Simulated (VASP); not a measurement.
# CdCl₂: electron bands

Two layers of CdCl₂; a = 3.850 Å in the plane. The bands below were taken from a PBEsol calculation by VASP (a plane-wave cutoff of 300 eV and 9 × 9 × 1 k-points). Dots are the computed points. Zero is the top of the valence band.

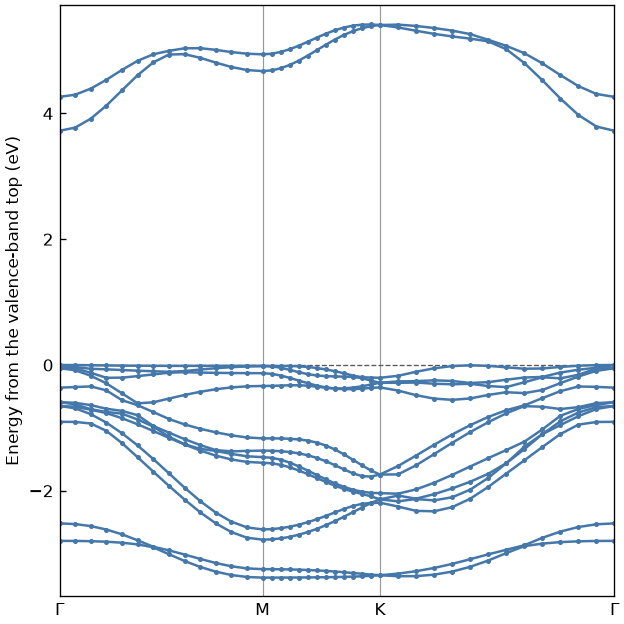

Both band edges lie at Γ on this path. The gap is 3.72 eV and direct on this path, to within 0.01 eV. Another maximum, between K and Γ (about 38 % of the way from K), lies only 5 meV lower. The top valence bands (12 of them) reach down to −3.4 eV. Gaps from PBEsol tend to fall short of measured ones, often by a third or more. The run leaves out spin–orbit coupling, which splits some of these bands by up to a few tenths of an eV.

```
point  highest filled (eV)  lowest empty (eV)  difference (eV)
    Γ                 0.00               3.72             3.72
    M                −0.01               4.67             4.69
    K                −0.20               5.41             5.61
```

Run time: 41 s on 2 MPI ranks of Intel Xeon 6975P-C (Granite Rapids), shared host (VASP, SCF, bands and DOS, PBEsol, CdCl2, 6 atoms, k-mesh 9×9×1, cutoff 300 eV).
